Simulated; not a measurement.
# Si₂BH₆Cl: reading failed and doubtful runs

3 inputs were typed for Si₂BH₆Cl. Each is run as it stands; the log then has to tell whether the result can be used.

Program: an electronic-structure code, Gaussian basis. Level of theory: the settings change from run to run. These are calculated values, not measurements.

### 1 The relaxed structure

The geometry comes from an earlier relaxation with PBE0-D4/def2-TZVP; it is a stationary point, not always the lowest conformer.

SMILES `B[SiH2][SiH2]Cl`, 10 atoms, charge 0, spin multiplicity 1.

Atoms are counted from 1 here; the program's logs count them from 0.

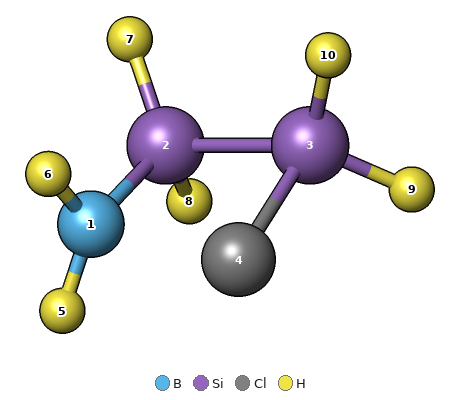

The structure; boron blue, silicon purple, chlorine grey, hydrogen yellow; atoms are numbered from 1 in the order of the file.

### 2 Try 1

The input, in.yaml:

```yaml
crystal:
  periodic: [false, false, false]
  atoms:
    - {symbol: B, position_ang: [-1.262358, 0.908176, -0.146394]}
    - {symbol: Si, position_ang: [0.681987, 0.716890, -0.696163]}
    - {symbol: Si, position_ang: [0.741059, -1.226736, 0.576706]}
    - {symbol: Cl, position_ang: [-1.397951, -1.209498, 0.686031]}
    - {symbol: H, position_ang: [-2.132081, 0.834492, -0.962282]}
    - {symbol: H, position_ang: [-1.483501, 1.500975, 0.868652]}
    - {symbol: H, position_ang: [1.656672, 1.737394, -0.223922]}
    - {symbol: H, position_ang: [0.974811, 0.395704, -2.119885]}
    - {symbol: H, position_ang: [1.102441, -2.561076, 0.034174]}
    - {symbol: H, position_ang: [1.202021, -1.147421, 1.986181]}
basis:
  gaussian: {orbitals: "6-31G*"}
magnetization: {spin_polarized: true, initial_magnetization: 1}
hamiltonian: {xc: {name: HF}}
correlation: {method: rpa}
```

On the command line:

```console
> dft run in.yaml --threads 2 --pin off --events-out ev --progress --plain --max-ram 4352MiB
```

What it wrote:

```text
Error: a molecule whose nuclei and cores have a total charge of 56 cannot have a net charge of 0 together with 1 unpaired electrons
```

Wall time 0.05 s (2 threads of Arm Neoverse V1, shared host).

**Diagnosis.** The program refused the input. The number of unpaired electrons doesn't fit the electron count. To mend it, make charge and initial_magnetization agree: an even electron count takes an even number of unpaired electrons.

### 3 Try 2

The input, in.yaml:

```yaml
crystal:
  periodic: [false, false, false]
  atoms:
    - {symbol: B, position_ang: [-1.262358, 0.908176, -0.146394]}
    - {symbol: Si, position_ang: [0.681987, 0.716890, -0.696163]}
    - {symbol: Si, position_ang: [0.741059, -1.226736, 0.576706]}
    - {symbol: Cl, position_ang: [-2.132081, 1.134492, -0.662282]}
    - {symbol: H, position_ang: [-2.132081, 0.834492, -0.962282]}
    - {symbol: H, position_ang: [-1.483501, 1.500975, 0.868652]}
    - {symbol: H, position_ang: [1.656672, 1.737394, -0.223922]}
    - {symbol: H, position_ang: [0.974811, 0.395704, -2.119885]}
    - {symbol: H, position_ang: [1.102441, -2.561076, 0.034174]}
    - {symbol: H, position_ang: [1.202021, -1.147421, 1.986181]}
basis:
  gaussian: {orbitals: aug-cc-pVDZ, fitting: {mean_field: cc-pVTZ-jkfit}}
total_charge: 1
magnetization: {spin_polarized: true, initial_magnetization: 1}
hamiltonian: {xc: {name: B3LYP5}, pseudopotentials: {relativity: none}}
output: {forces: true}
```

Launched as before.

What it wrote (excerpt; [...] marks lines left out):

```text
Functional definition: B3LYP5
  name "B3LYP5"
  cite "Stephens, Devlin, Chabalowski & Frisch, J. Phys. Chem. 98, 11623 (1994) doi:10.1021/j100096a001"
  cite "Becke, Phys. Rev. A 38, 3098 (1988) doi:10.1103/PhysRevA.38.3098"
  cite "Lee, Yang & Parr, Phys. Rev. B 37, 785 (1988) doi:10.1103/PhysRevB.37.785"
  cite "Vosko, Wilk & Nusair, Can. J. Phys. 58, 1200 (1980) doi:10.1139/p80-159"
[...]
622 factors; integrals over basis functions are off by at most 2.1e-1 eV
[...]
mean field -28907.33805485 eV, -1062.3250794184 hartree, gradient 8.8e-5 eV, S^2 0.753557; 0 other end points of the search recorded, 0 dependent functions left out
[...]
reference -28907.33850963 eV, -1062.3250961310 hartree; 28, 27 occupied and 130, 131 virtual orbitals, 622 factors
Total energy: -28907.33850963 eV, -1062.3250961310 hartree
Atom 0 at    -1.262358     0.908176    -0.146394 Å, force   110.107339   -23.457157    68.869195 eV/Å
Atom 1 at     0.681987     0.716890    -0.696163 Å, force     0.567093    -0.938689     0.413163 eV/Å
Atom 2 at     0.741059    -1.226736     0.576706 Å, force     0.385322    -0.260915     0.223680 eV/Å
Atom 3 at    -2.132081     1.134492    -0.662282 Å, force  -108.700814   430.008702   344.241663 eV/Å
Atom 4 at    -2.132081     0.834492    -0.962282 Å, force    -4.162121  -405.588709  -415.263167 eV/Å
Atom 5 at    -1.483501     1.500975     0.868652 Å, force     2.838362    -0.144519     1.580673 eV/Å
Atom 6 at     1.656672     1.737394    -0.223922 Å, force    -0.263115     0.294590     0.155536 eV/Å
Atom 7 at     0.974811     0.395704    -2.119885 Å, force    -0.378320     0.005029    -0.156698 eV/Å
Atom 8 at     1.102441    -2.561076     0.034174 Å, force    -0.200160    -0.076045    -0.227874 eV/Å
Atom 9 at     1.202021    -1.147421     1.986181 Å, force    -0.193587     0.157712     0.163828 eV/Å
Dipole moment:    -0.722941     0.299907    -0.239050 e Å
```

It took 8.5 s on 2 threads of Arm Neoverse V1, shared host.

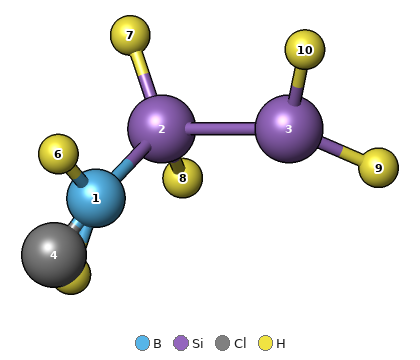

The geometry of this input.

Diagnosis: It ended without an error, which proves nothing about the input. One atom was put on top of another. The shortest distance is 0.42 Å (Cl4–H5), against 1.19 Å in the relaxed molecule. It also asks for charge 1 and multiplicity 2, another species or state than the molecule above. Its energy is no property of the relaxed molecule. To mend it, restore the atom's position, and set charge and spin to those of the species named.

### 4 Try 3

The input, in.yaml:

```yaml
crystal:
  periodic: [false, false, false]
  atoms:
    - {symbol: B, position_ang: [-1.262358, 0.908176, -0.146394]}
    - {symbol: Si, position_ang: [0.681987, 0.716890, -0.696163]}
    - {symbol: Si, position_ang: [0.741059, -1.226736, 0.576706]}
    - {symbol: Cl, position_ang: [-1.397951, -1.209498, 0.686031]}
    - {symbol: H, position_ang: [-2.132081, 0.834492, -0.962282]}
    - {symbol: H, position_ang: [-1.483501, 1.500975, 0.868652]}
    - {symbol: H, position_ang: [1.656672, 1.737394, -0.223922]}
    - {symbol: H, position_ang: [0.974811, 0.395704, -2.119885]}
    - {symbol: H, position_ang: [1.102441, -2.561076, 0.034174]}
    - {symbol: H, position_ang: [1.202021, -1.147421, 1.986181]}
basis:
  gaussian: {orbitals: STO-3G, final_grid: {core_spheres: 20, valence_spheres: 16, degree: 47}, point_charges: [{charge: 2.00, position_ang: [5.595, -0.144, 0.987]}]}
hamiltonian: {xc: {name: RPBE}}
scf: {lower_state_search: full}
smearing: {width: 0.1}
```

The command is unchanged.

What it wrote:

```text
Error: YAML parse error: error: line 18 column 1: unknown field `smearing`, expected one of crystal, accuracy, basis, kpoints, hamiltonian, magnetization, projection, total_charge, correlation, batch, efield, external_charges, scf, relax, neb, saddle, md, ramp, phonons, dielectric, real_time, elastic, magnetic_configurations, gw, evaluate, workflow, output, checkpoint, execution
  --> <input>:18:1
   |
16 | hamiltonian: {xc: {name: RPBE}}
17 | scf: {lower_state_search: full}
18 | smearing: {width: 0.1}
   | ^ unknown field `smearing`, expected one of crystal, accuracy, basis, kpoints, hamiltonian, magnetization, projection, total_charge, correlation, batch, efield, external_charges, scf, relax, neb, saddle, md, ramp, phonons, dielectric, real_time, elastic, magnetic_configurations, gw, evaluate, workflow, output, checkpoint, execution
```

It took 0.05 s on 2 threads of Arm Neoverse V1, shared host.

What is wrong: Refused before any calculation. The input holds a key that doesn't belong there. Cure: remove the key, or spell it as the input reference has it, and remove the point charge.

### 5 How the tries ended

| try | level | ended | cause | time |
| --- | --- | --- | --- | --- |
| 1 | RPA/6-31G* | refused | the number of unpaired electrons doesn't fit the electron count | 0.05 s |
| 2 | B3LYP5/aug-cc-pVDZ | converged | one atom was put on top of another | 8.5 s |
| 3 | RPBE/STO-3G | refused | the input holds a key that doesn't belong there | 0.05 s |

**Reading.** 2 refused, 1 converged. A refusal costs next to no computing time. The dangerous case is the input that converges on a wrong geometry, charge, spin, basis or grid: often only a look at the input shows it.
